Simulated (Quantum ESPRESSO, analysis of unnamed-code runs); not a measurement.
## AlN (P6_3mc):V_N, the line between charges +1/0 (Quantum ESPRESSO)

How strongly does a change of charge (+1/0) at V_N couple to the lattice of AlN (P6_3mc)? Model: a cell of 72 host atoms with 1 N taken out.

Program: Quantum ESPRESSO 7.5. Level of theory: Quantum ESPRESSO plane-wave DFT, PBE, GBRV 1.5 PBE potentials; two charge states of a defect supercell and the line between their minima. Results are calculated unless marked as measured.

### 1. The structure

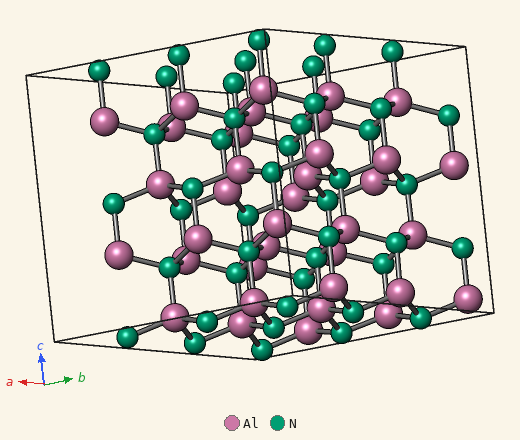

Start, viewed from a free direction; aluminium pink, nitrogen teal. Some periodic images of atoms are drawn too.

The cell holds 71 atoms: 36 Al and 35 N. Cell: a = 9.397 Å, b = 9.397 Å, c = 10.048 Å, α = 90.0°, β = 90.0°, γ = 120.0°. It derives from AlN. Nearest the centre at fractional (0.556, 0.444, 0.440): Al57 at 1.90 Å, Al26 at 1.91 Å, Al34 at 1.92 Å, Al33 at 1.94 Å, N59 at 3.07 Å, N39 at 3.09 Å, N28 at 3.09 Å, N32 at 3.10 Å. The cell carries charge +1.

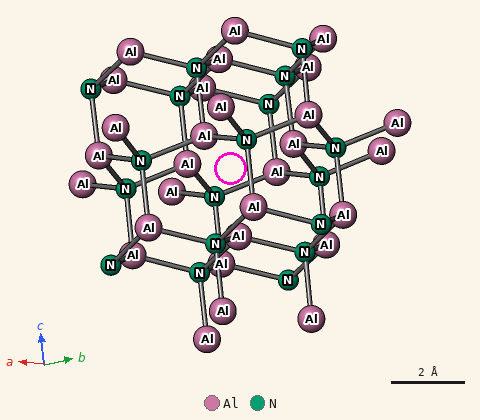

The atoms within 5 Å of the centre. A ring marks the centre wherever it is empty.

The host's cell was relaxed beforehand at this level; the supercell's shortest repeat is 9.4 Å, and it is sampled at the zone centre.

### 2. Relaxation at charge +1

Each charge is relaxed from slightly displaced atoms, without symmetry and at a held total moment; a net charge is offset by a uniform background.

The input, pw.in:

```
&CONTROL
  calculation = 'relax'
  prefix = 'pwscf'
  outdir = './tmp'
  pseudo_dir = './pseudo'
  tprnfor = .true.
  disk_io = 'low'
  nstep = 90
  forc_conv_thr = 0.00047
  etot_conv_thr = 0.0001
/
&SYSTEM
  ibrav = 0
  nat = 71
  ntyp = 2
  ecutwfc = 45
  ecutrho = 360
  nbnd = 149
  occupations = 'smearing'
  smearing = 'fd'
  degauss = 0.00073499
  tot_charge = 1
  nosym = .true.
/
&ELECTRONS
  conv_thr = 7d-08
  electron_maxstep = 100
  mixing_beta = 0.5
/
&IONS
  ion_dynamics = 'bfgs'
/
ATOMIC_SPECIES
Al    26.9815 al_pbe_v1.uspp.F.UPF
N     14.0070 n_pbe_v1.2.uspp.F.UPF
CELL_PARAMETERS angstrom
   9.3970839448    0.0000000002    0.0000000000
  -4.6985421224    8.1381134997    0.0000000000
   0.0000000000    0.0000000000   10.0476192050
ATOMIC_POSITIONS crystal
Al     0.2224995077    0.1116617515    0.2492384441
Al     0.1092704920    0.2213841837    0.4981672819
N      0.2235533553    0.1135813666    0.4396174873
N      0.1105721165    0.2231250899    0.1908850913
Al     0.2215329801    0.1093960908    0.7496040323
[... 2 atom lines left out ...]
N      0.1095677828    0.2198860926    0.6907572661
Al     0.2223001621    0.4440998961    0.2458904542
[... 1 atom line left out ...]
N      0.2193394672    0.4435638585    0.4388914757
[... 1 atom line left out ...]
Al     0.2229853553    0.4460745322    0.7487764502
[... 11 atom lines left out ...]
Al     0.5547265679    0.1109317928    0.2515242884
Al     0.4452433409    0.2216191104    0.4990974584
N      0.5565602535    0.1139192474    0.4397133034
N      0.4442846390    0.2228721081    0.1901720008
Al     0.5542139311    0.1090576848    0.7496305018
[... 2 atom lines left out ...]
N      0.4461189132    0.2222122710    0.6912232242
Al     0.5538144781    0.4450834367    0.2471273974
Al     0.4409149674    0.5549943513    0.4983042082
N      0.4467750552    0.5596930450    0.1891106259
Al     0.5547488912    0.4448230396    0.7503837171
[... 2 atom lines left out ...]
N      0.4435289676    0.5536119527    0.6907402094
Al     0.5550818988    0.7795694696    0.2499354507
[... 1 atom line left out ...]
N      0.5513239811    0.7756923902    0.4408939782
[... 1 atom line left out ...]
Al     0.5559842916    0.7762193743    0.7508106508
[... 4 atom lines left out ...]
Al     0.7756008757    0.2198671472    0.5015243695
[... 1 atom line left out ...]
N      0.7763682724    0.2216200839    0.1895159341
[... 4 atom lines left out ...]
Al     0.8862570454    0.4411985692    0.2507448675
Al     0.7778061946    0.5556872368    0.4985245830
N      0.8891178238    0.4434504218    0.4401389590
N      0.7748879790    0.5533140616    0.1923461014
Al     0.8883482388    0.4449820624    0.7495972566
[... 2 atom lines left out ...]
N      0.7802829179    0.5568098602    0.6909234784
Al     0.8867156870    0.7752305609    0.2510652467
Al     0.7791907827    0.8886295392    0.5004566755
N      0.8909022714    0.7793097984    0.4417278230
[... 4 atom lines left out ...]
N      0.7785318587    0.8904366581    0.6878982877
K_POINTS gamma
```

Command:

```bash
$ OMP_NUM_THREADS=1 mpirun -n 4 pw.x -in pw.in > pw.out
```

The program printed:

```text
[shortened: banners, details of potentials and solvers, and blank lines are left out]
     gamma-point specific algorithms are used
     bravais-lattice index     =            0
     lattice parameter (alat)  =      17.7579  a.u.
     unit-cell volume          =    5185.3326 (a.u.)^3
     number of atoms/cell      =           71
     number of atomic types    =            2
     number of electrons       =       282.00
     number of Kohn-Sham states=          149
     kinetic-energy cutoff     =      45.0000  Ry
     charge density cutoff     =     360.0000  Ry
     scf convergence threshold =      7.0E-08
     mixing beta               =       0.5000
     number of iterations used =            8  plain     mixing
     energy convergence thresh.=      1.0E-04
     force convergence thresh. =      4.7E-04
     Exchange-correlation= SLA  PW   PBE  PBE
                           (   1   4   3   4   0   0   0)
     nstep                     =           90
     crystal axes: (cart. coord. in units of alat)
               a(1) = (   1.000000   0.000000   0.000000 )
               a(2) = (  -0.500000   0.866025   0.000000 )
               a(3) = (   0.000000   0.000000   1.069227 )
     PseudoPot. # 1 for Al read from file:
     al_pbe_v1.uspp.F.UPF
     Pseudo is Ultrasoft + core correction, Zval =  3.0
[...]
PseudoPot. # 2 for N  read from file:
     n_pbe_v1.2.uspp.F.UPF
     Pseudo is Ultrasoft + core correction, Zval =  5.0
     atomic species   valence    mass     pseudopotential
     Al                3.00    26.98150     Al( 1.00)
     N                 5.00    14.00700     N ( 1.00)
     No symmetry found
     site n.     atom                  positions (alat units)
         1        Al     tau(   1) = (   0.1666686   0.0967019   0.2664926  )
         2        Al     tau(   2) = (  -0.0014216   0.1917243   0.5326541  )
         3        N      tau(   3) = (   0.1667627   0.0983643   0.4700510  )
         4        N      tau(   4) = (  -0.0009904   0.1932320   0.2040996  )
[...]
number of k points=     1  Fermi-Dirac smearing, width (Ry)=  0.0007
                       cart. coord. in units 2pi/alat
        k(    1) = (   0.0000000   0.0000000   0.0000000), wk =   2.0000000
     Dense  grid:   299182 G-vectors     FFT dimensions: ( 108, 108, 120)
     Smooth grid:   105677 G-vectors     FFT dimensions: (  75,  75,  81)
     starting charge     282.9109, renormalised to     282.0000
     Self-consistent Calculation
     iteration #  1     ecut=    45.00 Ry     beta= 0.50
     total energy              =    -946.65388727 Ry
     estimated scf accuracy    <      23.14471197 Ry
     iteration #  2     ecut=    45.00 Ry     beta= 0.50
     total energy              =    -953.43778159 Ry
     estimated scf accuracy    <       2.90850358 Ry
     iteration #  3     ecut=    45.00 Ry     beta= 0.50
     total energy              =    -953.72134299 Ry
     estimated scf accuracy    <       0.27871061 Ry
[...]
c_bands:  1 eigenvalues not converged
[...]
[... 73 further cycles ...]
[...]
estimated scf accuracy    <       0.00000023 Ry
     iteration #  4     ecut=    45.00 Ry     beta= 0.50
     total energy              =    -953.82225005 Ry
     estimated scf accuracy    <       0.00000002 Ry
     iteration #  5     ecut=    45.00 Ry     beta= 0.50
     total energy              =    -953.82225005 Ry
     estimated scf accuracy    <          4.1E-09 Ry
     iteration #  6     ecut=    45.00 Ry     beta= 0.50
     End of self-consistent calculation
          k = 0.0000 0.0000 0.0000 ( 13218 PWs)   bands (ev):
    -8.2097  -7.3816  -7.3453  -7.0758  -7.0748  -7.0161  -7.0154  -6.9609
    -6.9054  -6.4451  -6.4442  -6.4390  -6.4176  -6.4169  -6.4060  -6.4053
    -6.3260  -6.3253  -6.3213  -6.3160  -6.1874  -6.0544  -5.9101  -5.8036
    -5.8030  -5.7334  -5.7327  -5.6938  -5.6882  -5.6792  -5.6402  -5.6396
[...]
the Fermi energy is     7.4616 ev
!    total energy              =    -953.82225005 Ry
     estimated scf accuracy    <          3.0E-10 Ry
     smearing contrib. (-TS)   =       0.00000000 Ry
     internal energy E=F+TS    =    -953.82225005 Ry
     The total energy is F=E-TS. E is the sum of the following terms:
     one-electron contribution =     -65.63255675 Ry
     hartree contribution      =     211.16306408 Ry
     xc contribution           =    -349.31499016 Ry
     ewald contribution        =    -750.03776723 Ry
     convergence has been achieved in   6 iterations
     Forces acting on atoms (cartesian axes, Ry/au):
     atom    1 type  1   force =    -0.00012293   -0.00022284    0.00016985
     atom    2 type  1   force =    -0.00009867   -0.00003692   -0.00017939
     atom    3 type  2   force =     0.00007550    0.00009734    0.00002271
     atom    4 type  2   force =     0.00027341    0.00012579    0.00002222
[...]
Total force =     0.002426     Total SCF correction =     0.000025
     Energy error            =      1.3E-05 Ry
     Gradient error          =      6.2E-04 Ry/Bohr
     number of scf cycles    =  12
     number of bfgs steps    =  11
     energy             old  =    -953.8222369975 Ry
     energy             new  =    -953.8222500543 Ry
     CASE: energy            _new < energy            _old
     new trust radius        =       0.0035257513 bohr
     new conv_thr            =       0.0000000007 Ry
ATOMIC_POSITIONS (crystal)
Al               0.2207175747        0.1109492233        0.2484993165
Al               0.1097658113        0.2217628156        0.5001323354
N                0.2221392584        0.1123154924        0.4400481251
N                0.1105638825        0.2222540941        0.1903760131
[...]
Self-consistent Calculation
     iteration #  1     ecut=    45.00 Ry     beta= 0.50
     total energy              =    -953.82225811 Ry
     estimated scf accuracy    <       0.00000527 Ry
     iteration #  2     ecut=    45.00 Ry     beta= 0.50
     total energy              =    -953.82225881 Ry
     estimated scf accuracy    <       0.00000068 Ry
     iteration #  3     ecut=    45.00 Ry     beta= 0.50
     total energy              =    -953.82225895 Ry
     estimated scf accuracy    <       0.00000017 Ry
     iteration #  4     ecut=    45.00 Ry     beta= 0.50
     total energy              =    -953.82225898 Ry
     estimated scf accuracy    <       0.00000002 Ry
     iteration #  5     ecut=    45.00 Ry     beta= 0.50
     total energy              =    -953.82225899 Ry
     estimated scf accuracy    <          3.4E-09 Ry
     iteration #  6     ecut=    45.00 Ry     beta= 0.50
     End of self-consistent calculation
          k = 0.0000 0.0000 0.0000 ( 13218 PWs)   bands (ev):
    -8.2097  -7.3819  -7.3453  -7.0763  -7.0754  -7.0159  -7.0152  -6.9602
    -6.9060  -6.4459  -6.4452  -6.4398  -6.4179  -6.4170  -6.4059  -6.4051
    -6.3254  -6.3248  -6.3206  -6.3153  -6.1874  -6.0544  -5.9106  -5.8039
    -5.8037  -5.7331  -5.7328  -5.6936  -5.6879  -5.6789  -5.6401  -5.6395
[...]
the Fermi energy is     7.4623 ev
!    total energy              =    -953.82225899 Ry
     estimated scf accuracy    <          2.3E-10 Ry
     smearing contrib. (-TS)   =       0.00000000 Ry
     internal energy E=F+TS    =    -953.82225899 Ry
     The total energy is F=E-TS. E is the sum of the following terms:
     one-electron contribution =     -65.62365067 Ry
     hartree contribution      =     211.15864840 Ry
     xc contribution           =    -349.31501522 Ry
     ewald contribution        =    -750.04224149 Ry
     convergence has been achieved in   6 iterations
     Forces acting on atoms (cartesian axes, Ry/au):
     atom    1 type  1   force =    -0.00017612   -0.00010316    0.00014363
     atom    2 type  1   force =    -0.00009183    0.00004843   -0.00010924
     atom    3 type  2   force =     0.00003124    0.00011163   -0.00009182
     atom    4 type  2   force =     0.00023549    0.00014996    0.00003651
[...]
Total force =     0.001955     Total SCF correction =     0.000020
     Energy error            =      8.9E-06 Ry
     Gradient error          =      4.6E-04 Ry/Bohr
     bfgs converged in  13 scf cycles and  12 bfgs steps
     (criteria: energy <  1.0E-04 Ry, force <  4.7E-04 Ry/Bohr)
     End of BFGS Geometry Optimization
     Final energy             =    -953.8222589870 Ry
Begin final coordinates
ATOMIC_POSITIONS (crystal)
Al               0.2207175747        0.1109492233        0.2484993165
Al               0.1097658113        0.2217628156        0.5001323354
N                0.2221392584        0.1123154924        0.4400481251
N                0.1105638825        0.2222540941        0.1903760131
[...]
End final coordinates
   JOB DONE.
```

Elapsed: 4.1 min, on 4 MPI ranks of Arm Neoverse V1, shared host; peak memory 1.2 GiB.

The steps of the relaxation:

| step | energy less that of the first step (eV) |
| --- | --- |
| 0 | 0.0000 |
| 1 | -0.4572 |
| 2 | -0.5521 |
| 3 | -0.5672 |
| 4 | -0.5769 |
| 5 | -0.5809 |
| 6 | -0.5836 |
| 7 | -0.5850 |
| 8 | -0.5859 |
| 9 | -0.5864 |
| 10 | -0.5866 |
| 11 | -0.5868 |
| 12 | -0.5869 |

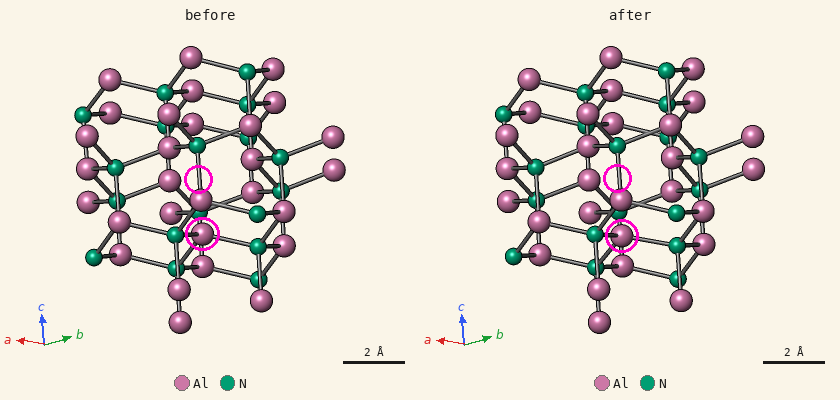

Before and after: the atoms that start within 5 Å of the centre. Al33, which moves most, is ringed if it is among them. A ring with no atom in it marks the empty centre.

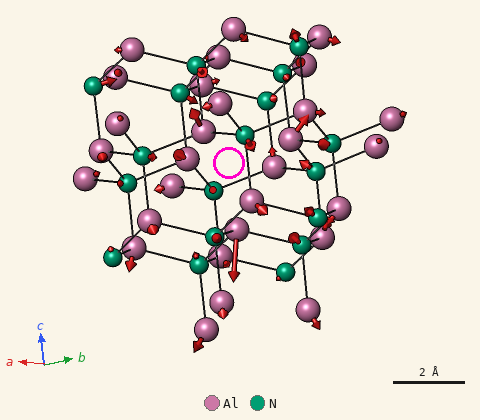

Displacements in the relaxation near the centre, exaggerated; the longest in the cell stands for 0.09 Å. A ring marks the centre wherever it is empty.

The atoms that moved most (Å):

| atom | dx | dy | dz | length |
| --- | --- | --- | --- | --- |
| Al33 | 0.015 | -0.004 | -0.084 | 0.086 |
| Al57 | 0.036 | 0.022 | 0.026 | 0.049 |
| Al26 | -0.014 | -0.041 | 0.019 | 0.047 |
| N7 | 0.028 | 0.020 | 0.031 | 0.047 |
| N43 | 0.028 | -0.013 | 0.030 | 0.043 |
| N35 | -0.008 | -0.034 | 0.025 | 0.043 |
| Al34 | -0.012 | 0.028 | 0.027 | 0.040 |
| Al64 | 0.001 | 0.031 | -0.026 | 0.040 |

Levels next to the filling edge at the end (bands from 1, the run's own zero):

| spin | band | energy (eV) | filled by count |
| --- | --- | --- | --- |
| both | 137 | 6.336 | yes |
| both | 138 | 6.648 | yes |
| both | 139 | 6.648 | yes |
| both | 140 | 6.801 | yes |
| both | 141 | 6.829 | yes |
| both | 142 | 10.780 | no |
| both | 143 | 11.077 | no |
| both | 144 | 11.136 | no |
| both | 145 | 11.139 | no |
| both | 146 | 11.916 | no |

From the first step to the last the energy fell by 0.587 eV, and the largest move was 0.09 Å (Al33).

### 3. Relaxation at charge 0

The state with one electron more starts from the ideal cell with other random displacements.

The input, pw.in:

```
&CONTROL
  calculation = 'relax'
  prefix = 'pwscf'
  outdir = './tmp'
  pseudo_dir = './pseudo'
  tprnfor = .true.
  disk_io = 'low'
  nstep = 90
  forc_conv_thr = 0.00047
  etot_conv_thr = 0.0001
/
&SYSTEM
  ibrav = 0
  nat = 71
  ntyp = 2
  ecutwfc = 45
  ecutrho = 360
  nbnd = 150
  occupations = 'smearing'
  smearing = 'fd'
  degauss = 0.00073499
  nspin = 2
  starting_magnetization(1) = 0.1667
  starting_magnetization(2) = 0.1
  tot_magnetization = 1
  nosym = .true.
/
&ELECTRONS
  conv_thr = 7d-08
  electron_maxstep = 100
  mixing_beta = 0.3
/
&IONS
  ion_dynamics = 'bfgs'
/
ATOMIC_SPECIES
Al    26.9815 al_pbe_v1.uspp.F.UPF
N     14.0070 n_pbe_v1.2.uspp.F.UPF
CELL_PARAMETERS angstrom
   9.3970839448    0.0000000002    0.0000000000
  -4.6985421224    8.1381134997    0.0000000000
   0.0000000000    0.0000000000   10.0476192050
ATOMIC_POSITIONS crystal
Al     0.2190931557    0.1115890445    0.2497139653
Al     0.1107542626    0.2222932498    0.4983630461
[... 23 atom lines left out ...]
Al     0.4431992396    0.2215044336    0.4969354849
[... 5 atom lines left out ...]
N      0.4453154917    0.2223467311    0.6898354862
Al     0.5537236225    0.4443212055    0.2509519782
Al     0.4436084353    0.5551367079    0.4993177219
N      0.4431512801    0.5526193524    0.1900008739
[... 21 atom lines left out ...]
Al     0.7760469076    0.5557700202    0.4979295136
[... 13 atom lines left out ...]
N      0.7781944915    0.8865817021    0.6919530168
K_POINTS gamma
```

The program printed:

```text
[shortened: banners, details of potentials and solvers, and blank lines are left out]
[banner, memory and clock lines left out]
     gamma-point specific algorithms are used
     one sub-group per band group will be used
     bravais-lattice index     =            0
     lattice parameter (alat)  =      17.7579  a.u.
     unit-cell volume          =    5185.3326 (a.u.)^3
     number of atoms/cell      =           71
     number of atomic types    =            2
     number of electrons       =       283.00 (up: 142.00, down: 141.00)
     number of Kohn-Sham states=          150
     kinetic-energy cutoff     =      45.0000  Ry
     charge density cutoff     =     360.0000  Ry
     scf convergence threshold =      7.0E-08
     mixing beta               =       0.3000
     number of iterations used =            8  plain     mixing
     energy convergence thresh.=      1.0E-04
     force convergence thresh. =      4.7E-04
     Exchange-correlation= SLA  PW   PBE  PBE
                           (   1   4   3   4   0   0   0)
     nstep                     =           90
     crystal axes: (cart. coord. in units of alat)
               a(1) = (   1.000000   0.000000   0.000000 )
               a(2) = (  -0.500000   0.866025   0.000000 )
               a(3) = (   0.000000   0.000000   1.069227 )
     PseudoPot. # 1 for Al read from file:
     al_pbe_v1.uspp.F.UPF
     Pseudo is Ultrasoft + core correction, Zval =  3.0
[...]
PseudoPot. # 2 for N  read from file:
     n_pbe_v1.2.uspp.F.UPF
     Pseudo is Ultrasoft + core correction, Zval =  5.0
     atomic species   valence    mass     pseudopotential
[...]
number of bfgs steps    =  11
     energy             old  =    -953.0548397405 Ry
     energy             new  =    -953.0548532424 Ry
     CASE: energy            _new < energy            _old
     new trust radius        =       0.0016191727 bohr
[...]
ATOMIC_POSITIONS (crystal)
Al               0.2232331062        0.1118585840        0.2485520207
[...]
Self-consistent Calculation
     iteration #  1     ecut=    45.00 Ry     beta= 0.30
     total energy              =    -953.05486068 Ry
     estimated scf accuracy    <       0.00000463 Ry
     total magnetization       =     1.00 Bohr mag/cell
[...]
iteration #  7     ecut=    45.00 Ry     beta= 0.30
[...]
k = 0.0000 0.0000 0.0000 ( 13218 PWs)   bands (ev):
    -8.2252  -7.3811  -7.3544  -7.0515  -7.0512  -7.0371  -7.0357  -7.0302
[...]
k = 0.0000 0.0000 0.0000 ( 13218 PWs)   bands (ev):
    -8.2156  -7.3644  -7.3521  -7.0396  -7.0377  -7.0327  -7.0298  -7.0289
[...]
the spin up/dw Fermi energies are    10.4481    7.4839 ev
!    total energy              =    -953.05486080 Ry
     estimated scf accuracy    <          1.9E-10 Ry
[...]
total magnetization       =     1.00 Bohr mag/cell
     absolute magnetization    =     1.11 Bohr mag/cell
     convergence has been achieved in   7 iterations
     Forces acting on atoms (cartesian axes, Ry/au):
     atom    1 type  1   force =    -0.00004859   -0.00001472    0.00015034
[...]
Total force =     0.001718     Total SCF correction =     0.000016
[...]
bfgs converged in  13 scf cycles and  12 bfgs steps
[...]
End of BFGS Geometry Optimization
     Final energy             =    -953.0548608040 Ry
[...]
ATOMIC_POSITIONS (crystal)
Al               0.2232331062        0.1118585840        0.2485520207
```

The job ended after 8.3 min (4 MPI ranks; peak memory 1.4 GiB; 33 min of CPU time).

The steps of the relaxation:

| step | energy less that of the first step (eV) |
| --- | --- |
| 0 | 0.0000 |
| 1 | -0.4198 |
| 2 | -0.5547 |
| 3 | -0.5821 |
| 4 | -0.6025 |
| 5 | -0.6211 |
| 6 | -0.6307 |
| 7 | -0.6345 |
| 8 | -0.6377 |
| 9 | -0.6387 |
| 10 | -0.6391 |
| 11 | -0.6393 |
| 12 | -0.6394 |

The atoms that moved most (Å):

| atom | dx | dy | dz | length |
| --- | --- | --- | --- | --- |
| Al33 | 0.029 | -0.011 | -0.104 | 0.108 |
| Al26 | 0.004 | 0.056 | 0.057 | 0.080 |
| Al34 | 0.045 | -0.022 | 0.061 | 0.078 |
| Al57 | -0.032 | -0.027 | 0.049 | 0.065 |
| N28 | -0.011 | -0.028 | -0.055 | 0.063 |
| N59 | 0.024 | 0.001 | -0.048 | 0.054 |
| Al30 | -0.024 | -0.018 | -0.044 | 0.053 |
| Al61 | 0.025 | -0.012 | -0.041 | 0.050 |

(Part 1 of 2 ends here.)

[Logs are printed without paths, hosts, clocks, repeated set-up lines and the standing remarks that a program may print on its own settings, such as how far it seeks lower states.]

[Hosts, paths, dates, database ids (printed as entryN), source tags and the programs' standing remarks are cut or masked in the printed files.]
